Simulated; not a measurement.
# Pr (P6_3/mmc): phonon-mediated transition temperature, part 2 of 2

Aim: the phonon-mediated transition temperature of Pr (P6_3/mmc) at ambient pressure, over a range of μ*. The cell shown first is a relaxed one, from steps not shown here.

DFT PBE, scalar-relativistic, plane waves, norm-conserving pseudopotentials, 4f of the trivalent lanthanide in the core.

So far, logarithmic mean frequency weighted by the coupling (meV): step 2 (coupling and resistivity: q 3×3×1, k 6×6×2, scattering …) 7.92.

## 3. Coupling and resistivity: scattering mesh 18×18×8

The next rung changes the scattering mesh, which samples the Fermi surface.

input.yaml reads:

```yaml
crystal:
  lattice:
    - [3.7272092444, 0.0, 0.0]
    - [-1.8636046222, 3.2278578909, 0.0]
    - [0.0, 0.0, 12.093180936]
  atoms:
    - { symbol: Pr, position: [0.0, 0.0, 0.0] }
    - { symbol: Pr, position: [0.0, 0.0, 0.5] }
    - { symbol: Pr, position: [0.3333333333, 0.6666666667, 0.75] }
    - { symbol: Pr, position: [0.6666666667, 0.3333333333, 0.25] }
kpoints:
  mp_grid: { grid: [6, 6, 2] }
hamiltonian:
  xc: pbe
  pseudopotentials:
    kind: nc
    paw: { Pr: "pseudopotentials/pbe/nc/lanthanide_3plus/Pr.nc.paw" }
scf:
  occupations: { method: methfessel_paxton, width: 0.2 }
output:
  eigenvalues: true
phonons:
  method: dfpt
  qmesh: [3, 3, 1]
  temperatures: { t_max: 1000, t_step: 50 }
  qpath:
    path:
      - [[0.0, 0.0, 0.0], [0.5, 0.0, 0.0], [0.33333333, 0.33333333, 0.0], [0.0, 0.0, 0.0], [0.0, 0.0, 0.5], [0.5, 0.0, 0.5], [0.33333333, 0.33333333, 0.5], [0.0, 0.0, 0.5]]
      - [[0.5, 0.0, 0.5], [0.5, 0.0, 0.0]]
      - [[0.33333333, 0.33333333, 0.5], [0.33333333, 0.33333333, 0.0]]
    npoints: 10
  electrical_resistivity:
    mesh: [18, 18, 8]
    temperatures: [20.0, 50.0, 80.0, 100.0, 150.0, 200.0, 273.0, 300.0, 400.0, 500.0, 600.0, 800.0]
  superconductivity: { mesh: [18, 18, 8] }
```

Started as:

```bash
$ dft run input.yaml --threads 8 --pin off --max-ram 20480MiB --backend cpu --events-out ev --progress --plain --runs-dir out
```

Numbers of over 12 decimals in the logs are rounded to 6 here.

The log of the run:

```text
[...]
Crystal: 4 atoms, lattice volume = 145.492 Å³
Basis set: ecut = 653.07327 eV, 5565 PW (Γ), exchange–correlation on 64×64×216 points (8 copies of the dense FFT grid, shifted against one another)
Bands: 27, of which v1, the nominal top of the filled ones, is band 22 counted from 1 (21 counted from 0)
Symmetry: 24 space group operations
k-points: 14 of 72
[...]
SCF iter   1: F=—  HF=-4010.360302 eV  |F-HF|=—  |Δ(HF+E_count)|=         —  Δρ=8.86e-3  dr2=1.45e-1  ethr=3.10e-3  ⟨swp⟩=4.9  Hψ=3120  notcnv=0
[...]
SCF iter   9: F=-4010.301145 eV  HF=-4010.301145 eV  |F-HF|=4.55e-13  |Δ(HF+E_count)|=  5.68e-11  S|Δr|=    0.00e0  Δρ=9.19e-8  dr2=8.45e-12  ethr=1.00e-12  ⟨swp⟩=9.6  Hψ=2490  notcnv=0
SCF 1 converged in 9 iterations: F = -4010.301145 eV  dr2 = 8.45e-12
[...]
SCF iter   5: F=-4010.301145 eV  HF=-4010.301145 eV  |F-HF|=9.09e-13  |Δ(HF+E_count)|=  1.46e-11  S|Δr|=    0.00e0  Δρ=3.44e-8  dr2=2.45e-12  ethr=1.00e-12  ⟨swp⟩=2.1  Hψ=1120  notcnv=0
SCF 2 converged in 5 iterations: F = -4010.301145 eV  dr2 = 2.45e-12
[...]
NSCF: frozen V_eff on 14 k-points
[...]
Bands: 32, of which v1, the nominal top of the filled ones, is band 22 counted from 1 (21 counted from 0)
SCF iter   1: F=—  HF=-4010.360302 eV  |F-HF|=—  |Δ(HF+E_count)|=         —  Δρ=8.86e-3  dr2=1.45e-1  ethr=3.10e-3  ⟨swp⟩=4.9  Hψ=1657  notcnv=0
[...]
SCF iter   9: F=-4010.301145 eV  HF=-4010.301145 eV  |F-HF|=1.36e-12  |Δ(HF+E_count)|=  5.68e-11  S|Δr|=    0.00e0  Δρ=9.17e-8  dr2=8.55e-12  ethr=1.00e-12  ⟨swp⟩=2.4  Hψ=1280  notcnv=0
SCF 3 converged in 9 iterations: F = -4010.301145 eV  dr2 = 8.55e-12
[...]
SCF converged after 9 iterations
[...]
Free energy (F): -4010.301145 eV
[...]
Internal energy: -4010.318190 eV  (E = F + TS)
E sigma→0 (E₀):  -4010.305406 eV
Entropy (-TS):   0.017046 eV (4.261 meV/atom)
Fermi energy:    10.642076 eV
[...]
--- Band table (eV; the first three rows and the last of 14) ---
  k-point 0: bands = [... 18 lower, 8.2630, 8.7394, 11.3312, 11.3703, 11.8809, 11.8809, 11.9593, 11.9593, ... 6 higher]
  k-point 1: bands = [... 18 lower, 8.7317, 8.7317, 11.7437, 11.7437, 11.9488, 11.9488, 12.0164, 12.0164, ... 6 higher]
  k-point 2: bands = [... 18 lower, 8.8062, 9.3471, 10.7444, 10.9961, 11.1620, 11.2809, 11.5658, 11.9318, ... 6 higher]
  k-point 13: bands = [... 18 lower, 10.2098, 10.2098, 10.4470, 10.4470, 10.5168, 10.5168, 11.5376, 11.5376, ... 6 higher]
[...]
ASR residual: 3.025e-5 → 0.000e0 eV/Å²; symmetrization residual: 3.435e-8 eV/Å²
  ASR residual per site (eV/Å²): 8.17e-6 8.17e-6 3.02e-5 3.02e-5
[...]
--- Phonons (arbitrary-q DFPT): 3 irreducible q on the 3×3×1 mesh ---
[...]
interpolated dispersion: 93 rows × 12 modes
[...]
--- Electrical resistivity: potentials and phonons of a 3×3×1 supercell ---
[...]
at the Fermi level of each mesh (of a tensor a third of its trace):
[...]
18×18×8                     3.1320              4.0563    0.8824    0.8784           7.792
          9×9×4                     3.5785              3.8539    0.9893    1.0091           7.694
  resistivity on the deck's mesh, µΩ·cm:
[...]
20.00     7.3566e-1              no     8.4149e-1     8.4149e-1     5.2401e-1        1.0496e0         7.4167e-1
     50.00      7.5093e0              no      8.6024e0      8.6024e0      5.3230e0        7.9364e0          7.5355e0
     80.00      1.4696e1              no      1.6863e1      1.6863e1      1.0364e1        1.4969e1          1.4774e1
    100.00      1.9107e1              no      2.1932e1      2.1932e1      1.3458e1        1.9376e1          1.9217e1
    150.00      2.9430e1              no      3.3785e1      3.3785e1      2.0718e1        2.9830e1          2.9614e1
    200.00      3.9268e1              no      4.5070e1      4.5070e1      2.7665e1        3.9860e1          3.9521e1
    273.00      5.3285e1              no      6.1121e1      6.1121e1      3.7613e1        5.4172e1          5.3639e1
    300.00      5.8429e1              no      6.7003e1      6.7003e1      4.1282e1        5.9426e1          5.8821e1
    400.00      7.7460e1              no      8.8699e1      8.8699e1      5.4982e1        7.8860e1          7.7994e1
    500.00      9.6595e1              no      1.1038e2      1.1038e2      6.9033e1        9.8419e1          9.7272e1
    600.00      1.1588e2              no      1.3203e2      1.3203e2      8.3567e1        1.1818e2          1.1671e2
    800.00      1.5457e2              no      1.7480e2      1.7480e2      1.1411e2        1.5809e2          1.5579e2
[...]
vibrations of 9 cells: unjudged by the run; compare a larger repeat
[...]
--- Superconductivity: potentials and phonons of a 3×3×1 supercell ---
           mesh         λ    ħω_log (meV)  μ* declared at (meV)
        18×18×8    0.8824           7.792                8.486
          9×9×4    0.9893           7.694                8.354
  λ by the species' shares of the modes' patterns: Pr 0.8824
[...]
0.08      5.707         6.012         5.858         5.749         5.970         5.888          5.881
      0.10      5.114         5.363         5.152         5.070         5.265         5.205          5.196
      0.12      4.538         4.741         4.483         4.420         4.597         4.552          4.544
      0.13      4.257         4.440         4.163         4.108         4.278         4.238          4.231
      0.14      3.982         4.147         3.855         3.806         3.968         3.933          3.928
      0.16      3.451         3.583         3.270         3.229         3.382         3.352          3.351
      0.20      2.473         2.555         2.244         2.206         2.350         2.317          2.326
[...]
not converged in the mesh (λ, the transition temperature): between neighbouring meshes, the two finest first, λ moves by 12.12 % and the anisotropic transition temperature over the full bandwidth at μ* = 0.13 by 30.24 %; converged means that the two finest part by at most 2.00 % and 5.00 %
  vibrations of 9 cells: unjudged by the run; compare a larger repeat
[...]
```

Run time: 5.9 min. Hardware: 8 threads of Arm Neoverse V2, shared host; peak memory 4.5 GiB; 44 min of CPU time.

This step gave:

- resistivity at 300 K: 58.43 μΩ cm, mean of the axes
- electron-phonon coupling constant: 0.8824
- density of states at the Fermi level: 3.132 states/eV a spin and cell
- logarithmic mean frequency weighted by the coupling: 7.792 meV
- transport coupling constant λ_tr: 0.9081, 0.9081, 0.819 (xx, yy, zz)
- Drude plasma energy: 3.785, 3.785, 4.55 eV (xx, yy, zz)
- resistivity times mean free path: 13.7, 13.7, 10.96 × 10⁻¹⁶ Ω m² (xx, yy, zz)
- second-moment phonon energy ħω₂: 8.486 meV

Transition temperatures:

```tsv
μ*	McMillan Tc (K)	Allen–Dynes Tc (K)	isotropic Fermi-surface Tc (K)	isotropic full bandwidth Tc (K)	anisotropic Fermi-surface Tc (K)	anisotropic full bandwidth Tc (K)	anisotropic narrow window Tc (K)
0.08	5.71	6.01	5.86	5.75	5.97	5.89	5.88
0.1	5.11	5.36	5.15	5.07	5.27	5.2	5.2
0.12	4.54	4.74	4.48	4.42	4.6	4.55	4.54
0.13	4.26	4.44	4.16	4.11	4.28	4.24	4.23
0.14	3.98	4.15	3.85	3.81	3.97	3.93	3.93
0.16	3.45	3.58	3.27	3.23	3.38	3.35	3.35
0.2	2.47	2.56	2.24	2.21	2.35	2.32	2.33
```

The Eliashberg function α²F has structure finer than the step of the table below, so its rows give means over 0.5 meV, whole bins alone (the curve runs from 0.053 to 13.4 meV). Peaks (meV: height): α²F 5.85: 0.972, 8.59: 0.482, 9.01: 0.56, 10.17: 0.568, 11.01: 1.01, 11.65: 0.470; α²F tr 5.85: 1.01, 9.01: 0.604, 9.85: 0.579, 11.01: 1.10, 11.65: 0.486.

Eliashberg function α²F against phonon energy; means over each step:

```tsv
phonon energy (meV)	α²F	α²F tr
0.5	2.3e-5	0
1.0	3.6e-4	1.4e-4
1.5	0.00155	7.5e-4
2.0	0.00352	0.00189
2.5	0.00660	0.00393
3.0	0.0110	0.00715
3.5	0.0177	0.0124
4.0	0.0267	0.0200
4.5	0.0413	0.0329
5.0	0.0738	0.0627
5.5	0.526	0.535
6.0	0.717	0.734
6.5	0.446	0.416
7.0	0.344	0.322
7.5	0.309	0.280
8.0	0.350	0.335
8.5	0.411	0.415
9.0	0.498	0.524
9.5	0.474	0.473
10.0	0.519	0.513
10.5	0.515	0.501
11.0	0.800	0.844
11.5	0.481	0.512
12.0	0.316	0.350
12.5	0.237	0.289
13.0	0.0693	0.0810
```

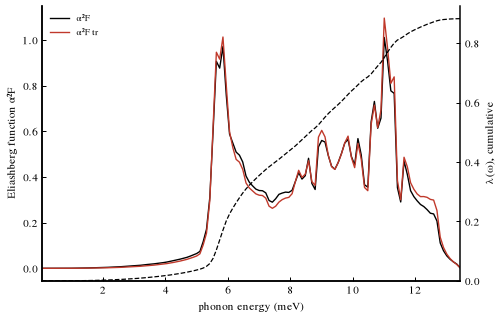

Eliashberg function α²F against phonon energy. The dashed line is the running λ.

Anisotropic full-bandwidth solution, weighted at the Fermi level. Gaps:

```tsv
mu*	T (K)	mean gap (meV)	5 % (meV)	95 % (meV)	mean Z
0.1	1.3	0.838	0.722	0.94	1.83
0.1	2.6	0.804	0.693	0.903	1.83
0.1	3.9	0.657	0.566	0.739	1.83
0.1	4.68	0.448	0.386	0.505	1.84
0.13	1.06	0.67	0.571	0.758	1.83
0.13	2.12	0.642	0.547	0.727	1.83
0.13	3.18	0.524	0.446	0.593	1.84
0.13	3.81	0.357	0.303	0.405	1.84
0.16	0.838	0.521	0.438	0.594	1.84
0.16	1.68	0.499	0.419	0.57	1.84
0.16	2.51	0.406	0.341	0.464	1.84
0.16	3.02	0.276	0.232	0.316	1.84
```

The dTc/da2F by phonon energy:

```tsv
phonon energy (meV)	dTc/da2F (K/meV)
1	2.43
2	3.54
3	3.70
4	3.55
5	3.31
6	3.06
7	2.83
8	2.62
9	2.43
10	2.26
11	2.10
12	1.97
13	1.84
```

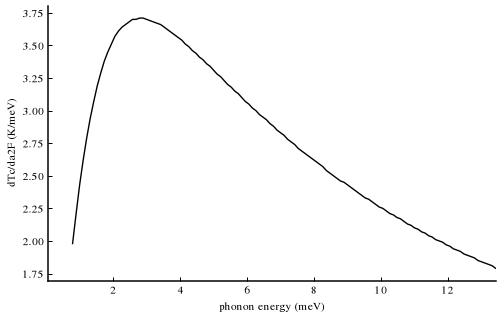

dTc/da2F against phonon energy.

Share of the Fermi-level states against lambda of a state:

```tsv
lambda of a state	share of the Fermi-level states
0.637	0.0071
0.660	0.0171
0.684	0.0063
0.708	0.0106
0.732	0.0447
0.756	0.0142
0.780	0.0766
0.804	0.0398
0.827	0.0379
0.851	0.184
0.875	0.0566
0.899	0.137
0.923	0.0987
0.947	0.116
0.971	0.0539
0.994	0.0493
1.020	0.0076
1.040	0.0011
1.070	0.0016
1.090	0.0129
1.110	0.0132
1.140	0.0079
1.160	0.0068
1.190	0
```

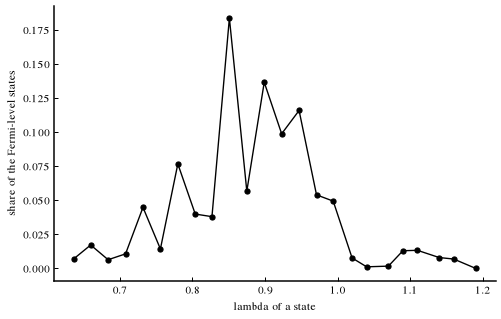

Share of the Fermi-level states against lambda of a state.

## 4. Summary of results

```
meshes                                 : q 3×3×1, k 6×6×2, scattering 18×18×8
coupling constant λ                    : 0.882
log mean phonon energy ħω_log          : 7.79 meV
Allen–Dynes Tc at μ* = 0.1             : 5.36 K
Allen–Dynes Tc at μ* = 0.13            : 4.44 K
anisotropic Eliashberg Tc at μ* = 0.1  : 5.2 K
anisotropic Eliashberg Tc at μ* = 0.13 : 4.24 K
```

**Reading.** In the last run (PBE, q 3×3×1, k 6×6×2, scattering 18×18×8), with λ = 0.88 and ħω_log = 7.79 meV, Tc at μ* = 0.13 is 4.3 K by McMillan's formula, 4.4 K by Allen and Dynes's and 4.2 K by the anisotropic Eliashberg equations. Raising μ* from 0.10 to 0.16 lowers the Allen–Dynes value from 5.4 to 3.6 K. The mean gap at a quarter of Tc gives 2Δ/k_B Tc = 3.67, against 3.53 in weak-coupling theory. The gap spreads from 0.57 to 0.76 meV over nine tenths of the Fermi surface. By the run's own test λ is not converged in the fine mesh: it moves by 12 % between the two finest. The run's transport test calls it not converged in the mesh; ρ(300 K) moves by 23 % in the component that moves most. These meshes are coarse. Over the runs, λ takes the values 0.810 and 0.882, in the order shown. The q mesh has one point along an axis, so branches along it are rough.  μ* is a typed number, phonons are harmonic, and spin fluctuations are left out; at μ* = 0.13 McMillan's formula turns 1 % in λ into about 2.1 % in Tc.

[Logs are printed without paths, hosts, clocks, repeated set-up lines and the standing remarks that a program may print on its own settings, such as how far it seeks lower states.]

[Hosts, paths, dates, database ids (printed as entryN), source tags and the programs' standing remarks are cut or masked in the printed files.]
